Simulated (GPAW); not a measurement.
# KMnF3: exchange couplings by hand from total energies

Aim: get Heisenberg couplings of KMnF3 from the energies of collinear orders, with pencil and paper, and test them on an order left out of the fit.

Calculated with GPAW 26.7.0; PBE with U = 4 eV on Mn d; plane waves with GPAW's PAW setups, scalar-relativistic.

**1. Set-up**

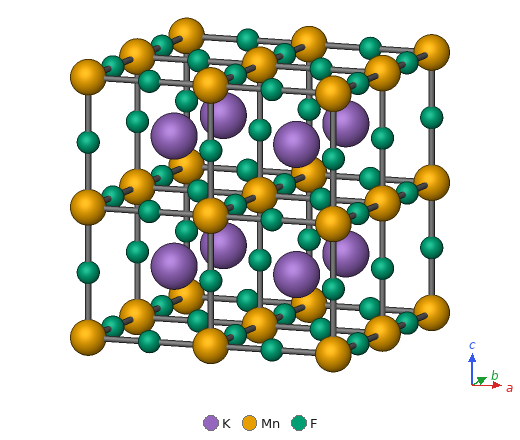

The starting structure, seen slightly off an axis (potassium purple, manganese orange, fluorine teal). 2×2×2 cells are drawn. Some periodic images of atoms are drawn too.

**2. The parallel order**

All energies count from this run. A Hubbard term is added for the open shell, at a value in common use.

Input file order1.py:

```python
import json
import numpy as np
from ase import Atoms
from ase.parallel import paropen, parprint
from gpaw import GPAW

atoms = Atoms(['K', 'Mn', 'F', 'F', 'F'],
    cell=[[4.1893, 0.0, 0.0],
         [0.0, 4.1893, 0.0],
         [0.0, 0.0, 4.1893]],
    scaled_positions=[[0.5, 0.5, 0.5],
         [0.0, 0.0, 0.0],
         [0.5, 0.0, 0.0],
         [0.0, 0.5, 0.0],
         [0.0, 0.0, 0.5]],
    pbc=True,
    magmoms=[0.0, 4.5, 0.0, 0.0, 0.0])
atoms.calc = GPAW(mode={'name': 'pw', 'ecut': 700},
    xc='PBE',
    kpts={'size': (6, 6, 6), 'gamma': True},
    occupations={'name': 'fermi-dirac', 'width': 0.05},
    convergence={'density': 1e-05, 'energy': 1e-05},
    maxiter=200,
    setups={'Mn': ':d,4.0'},
    symmetry={'tolerance': 1e-4},
    txt='order1.txt')
e = atoms.get_potential_energy(force_consistent=True)
res = {'free_energy': e, 'energy_sigma0': atoms.get_potential_energy(), 'fermi_energy': atoms.calc.get_fermi_level()}
res['moments'] = atoms.get_magnetic_moments().tolist()
res['total'] = atoms.get_magnetic_moment()
parprint('site moments (muB):', np.round(res['moments'], 3))
parprint(f"total moment: {res['total']:.3f} muB")
parprint(f'free energy: {e:.6f} eV')
atoms.calc.write('order1.gpw')
with paropen('results.json', 'w') as f:
    json.dump(res, f)
```

Launch:

```sh
> OMP_NUM_THREADS=1 mpirun -n 4 gpaw python order1.py > order1.log
```

Numbers of over 12 decimals in the logs are rounded to 6 here.

Output:

```text
site moments (muB): [0.    4.579 0.045 0.045 0.045]
total moment: 5.000 muB
free energy: -28.799656 eV

--- order1.txt ---
Input parameters:
  mode=PW(ecut=700),
  convergence={'density': 1e-05, 'energy': 1e-05},
  kpts=MonkhorstPack(size=(6, 6, 6), gamma=True),
  maxiter=200,
  occupations=Occupations(name='fermi-dirac', width=0.05),
  setups={'Mn': ':d,4.0'},
  symmetry=Symmetry(tolerance=0.0001),
  xc=XC(name='PBE')
[...]
|         26 |         9.873 |     0.000 |        10.106 |     0.000 |
|         27 |         9.873 |     0.000 |        10.106 |     0.000 |
|         28 |        12.424 |     0.000 |        13.941 |     0.000 |
|         29 |        15.147 |     0.000 |        15.684 |     0.000 |

Gap: 2.580 eV
Transition (v -> c):
  (s=0, k=19, n=24, [0.50, 0.50, 0.50]) -> (s=0, k=0, n=25, [0.00, 0.00, 0.00])
Direct/indirect transitions are different
Direct gap: 5.233 eV
Transition at: (s=0, k=1, n=24, [0.17, 0.00, 0.00])

[key lines of the parts left out:]
Free energy:     -28.799656
Converged in 11 steps
dipole moment: (-34.042603, -34.042603, -34.042603)  # |e|*Ang
Fermi level: 4.623
```

Run time: 25 s. Hardware: 4 MPI ranks of Arm Neoverse V1, shared host; peak memory 0.87 GiB; 100 s of CPU time.

Spin moment in the augmentation sphere by atom:

| atom | spin moment in the augmentation sphere (μB) |
| --- | --- |
| K1 | 0.00 |
| Mn2 | 4.58 |
| F3 | 0.04 |
| F4 | 0.04 |
| F5 | 0.04 |

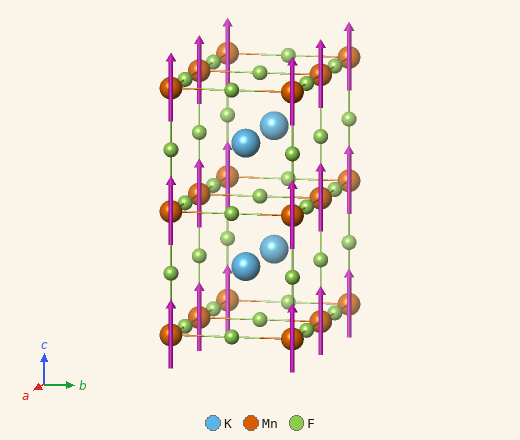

Spin moment in the augmentation sphere as arrows, the longest 4.58 μB. Up and down stand for the sign. Arrows give size and sign along the axis of quantisation, drawn up and down the page. 2×1×2 cells are drawn. Some periodic images of atoms are drawn too.

Numbers from this step:

| Quantity | Value |
| --- | --- |
| magnetization | 5.000 μB |
| final state | ferromagnetic |

After 11 cycles the largest moment stands at 4.58 μB.

**3. The orders used for the fit**

The other orders were run with the same settings, on meshes that hold the same points. Free energies (smearing 0.05 eV, its entropy term included) are divided by the number of Mn atoms; q is in fractions of the reciprocal vectors of the first run's cell.

```csv
order,atoms,mesh,free energy (eV),eV per Mn,largest moment (μB)
F +,5,6×6×6,-28.7997,-28.7997,4.58
"AF q=(0,1/2,1/2) +-",10,6×3×6,-57.6359,-28.8179,4.56
"AF q=(1/2,1/2,1/2) +-",10,3×6×6,-57.6517,-28.8258,4.55
```

**4. Counting neighbours**

With E = −Σ J e_i·e_j over ordered pairs of unit vectors, turning a neighbour from parallel to opposed costs 2J a Mn atom. So an order lies 2 Σ n J over the parallel one, n being the opposed neighbours in each shell.

| shell | distance (Å) | neighbours | opposed in AF q=(0,1/2,1/2) +- | opposed in AF q=(1/2,1/2,1/2) +- | opposed in AF q=(0,0,1/2) +- |
| --- | --- | --- | --- | --- | --- |
| J1 | 4.19 | 6 | 4 | 6 | 2 |
| J2 | 5.92 | 12 | 8 | 0 | 8 |
| J3 | 7.26 | 8 | 0 | 8 | 8 |

Only J1 and J2 are kept.

**5. Solving**

```
2 × 4 × J1 + 2 × 8 × J2 = -18.27 meV    (AF q=(0,1/2,1/2) +-)
2 × 6 × J1 = -26.18 meV    (AF q=(1/2,1/2,1/2) +-)
J1 = -2.18 meV
J2 = -0.05 meV
```

**6. The test**

The couplings now give the orders that were left out:

```
2 × 2 × (-2.18) + 2 × 8 × (-0.05) = -9.52 meV    (AF q=(0,0,1/2) +-)
```

The runs themselves:

```csv
order,atoms,mesh,free energy (eV),eV per Mn,largest moment (μB),over the parallel order (meV),foretold (meV)
"AF q=(0,0,1/2) +-",10,6×6×3,-57.6197,-28.8099,4.57,-10.20,-9.52
```

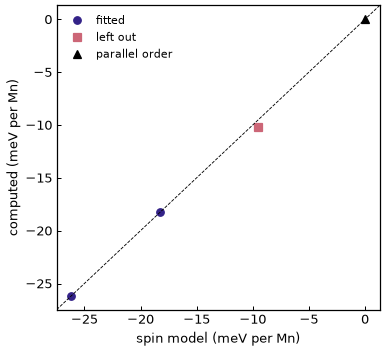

Computed energies of the orders against the model; the dashed line marks agreement.

**7. Mean-field temperature**

```
gain of AF q=(1/2,1/2,1/2) +- over disorder = (6 − 2 × 6) × (-2.18) + (12 − 2 × 0) × (-0.05) = 12.5 meV
T = 2 × 12.5 / (3 × 0.08617) = 97 K
```

**8. Results**

- J1 (Mn–Mn at 4.19 Å): -2.18 meV
- J2 (Mn–Mn at 5.92 Å): -0.05 meV
- largest miss on the orders left out: 0.68 meV
- mean-field ordering temperature: 97 K

**Reading.** The model misses the order left out by 0.68 meV, 2.6 % of the span of the orders, so it holds on this test. The first dropped shell that the test feels is J3 at 7.26 Å. The site moments spread by 0.74 % over the orders. The couplings are effective ones: further shells with opposed neighbours are folded into them or show in the miss. Mean field overstates the temperature of the model, and classical spins understate it for small quantum spins, by up to the factor (S+1)/S: about 1.4 for a moment of this size. A miss or a match within these factors says little.

[Logs and program files are shortened in this print: banners, set-up blocks, solver, clock and traceback lines can be left out without a mark of their own.]

[Logs are printed without paths, hosts, clocks, repeated set-up lines and the standing remarks that a program may print on its own settings, such as how far it seeks lower states.]

[Hosts, paths, dates, database ids (printed as entryN), source tags and the programs' standing remarks are cut or masked in the printed files.]

[Where a cell is said to come from a database of computed structures, the database is the Materials Project.]
